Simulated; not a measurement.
Y3PbC

Input file:

```
crystal:
  lattice:
    - [4.909535, 0.0, 0.0]
    - [0.0, 4.909535, 0.0]
    - [0.0, 0.0, 4.909535]
  atoms:
    - { symbol: "Y", position: [0.5, 0.0, 0.5] }
    - { symbol: "Y", position: [0.0, 0.5, 0.5] }
    - { symbol: "Y", position: [0.5, 0.5, 0.0] }
    - { symbol: Pb, position: [0.0, 0.0, 0.0] }
    - { symbol: C, position: [0.5, 0.5, 0.5] }
basis:
  ecutwfc: 420.0
kpoints:
  mp_grid:
    kspacing: 0.29411764705882354
hamiltonian:
  xc: pbesol
scf:
  occupations:
    method: gaussian
relax:
  cell:
    fix: [shape]
output:
  write_density: true
  write_potential: true
  volumetric_format: npy
  elf: true
  dos:
    de: 0.1
    nscf_kmesh:
      kspacing: 0.16
  eigenvalues: true
```

Run with:

```sh
python vcrelax_y3pbc.py
```

Below, planes, directions and counts refer to the conventional cell (a = 4.86 Å, b = 4.86 Å, c = 4.86 Å, α = 90.00°, β = 90.00°, γ = 90.00°).

The fields are those of the relaxed geometry.

Space group Pm-3m; a structure from a database of computed crystals, not necessarily the ambient phase; computed without spin polarisation.

Theory: DFT PBEsol, plane waves, PAW.

In a PAW calculation such maps are meaningful between the atoms, not at the nuclei.

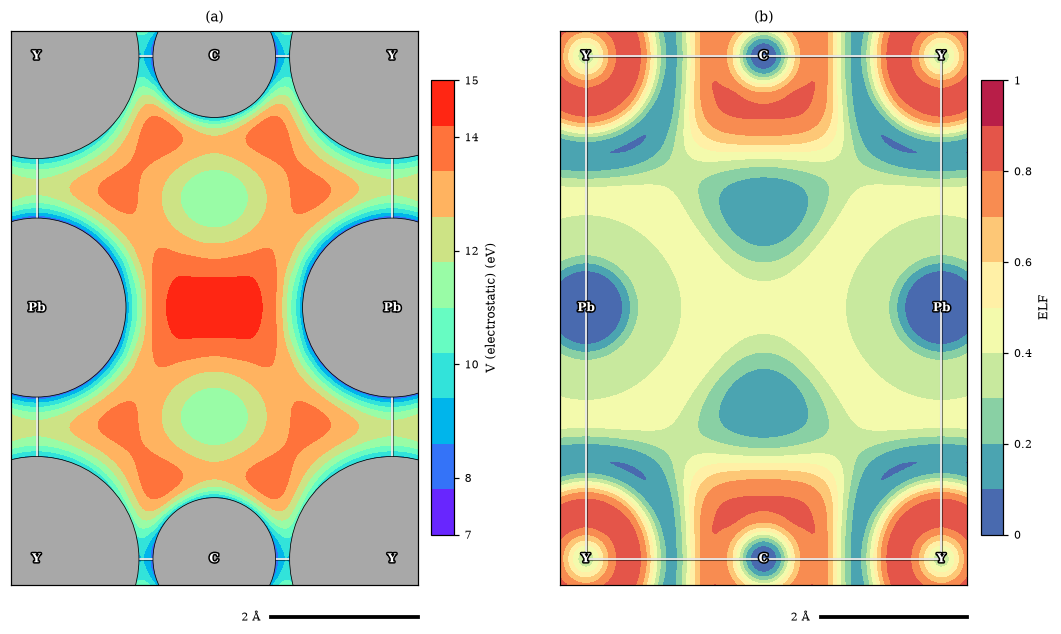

Figure 1. (a) electrostatic potential energy of an electron; (b) electron localisation function on the (011) plane of the conventional cell. Grey discs cover the atomic cores in the potential map.

**Interpret the plot.**

The section cuts through Y, Pb and C sites.
Y–C (2.43 Å): the ELF peaks at about 0.80 in the valence shell of C, 0.7 Å from its nucleus, and is about 0.15 at the midpoint (no localised pair shows between them).
Y–Pb (3.44 Å): the ELF is about 0.35 at the midpoint and 0.10 at its lowest between the atoms; no shared electron pair shows on this line.
The features right at Y lie inside the PAW spheres, where the map follows smoothed inner orbitals and isn't to be read closely.
Outside the cores the potential energy rises away from the atoms and is highest about 2.4 Å from the nearest atoms; its zero is arbitrary.

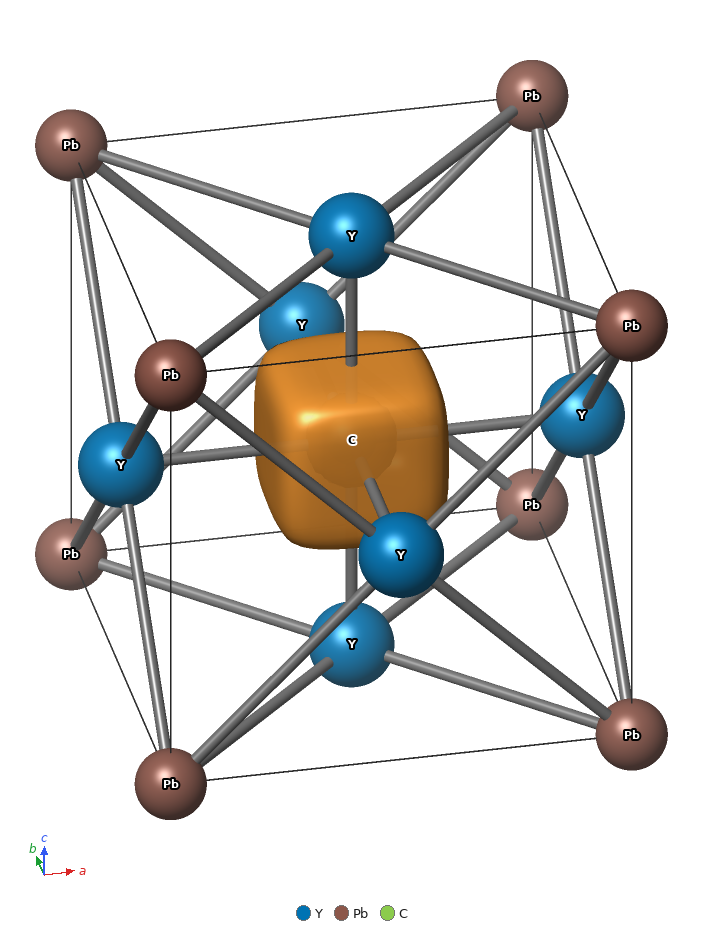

Figure 2. Isosurface of the ELF at 0.65 (orange), seen at an oblique angle. Core shells and regions of very low density are left out. Sticks mark near contacts.

**What do the ELF domains correspond to?**

The surface consists of one region wrapped around C (its valence shell), counted in one cell of 5 atoms. Any copies at cell faces, edges or corners count once.

**Does the calculation make it a metal, or give it a gap?**

It is metallic or semimetallic at this level of theory: no gap opens.

Cost: the run behind this (5 atoms in its input) took 14 s (wall time) on one thread of Arm Neoverse V2. The host was shared, so the time is rough. The program was a development build.
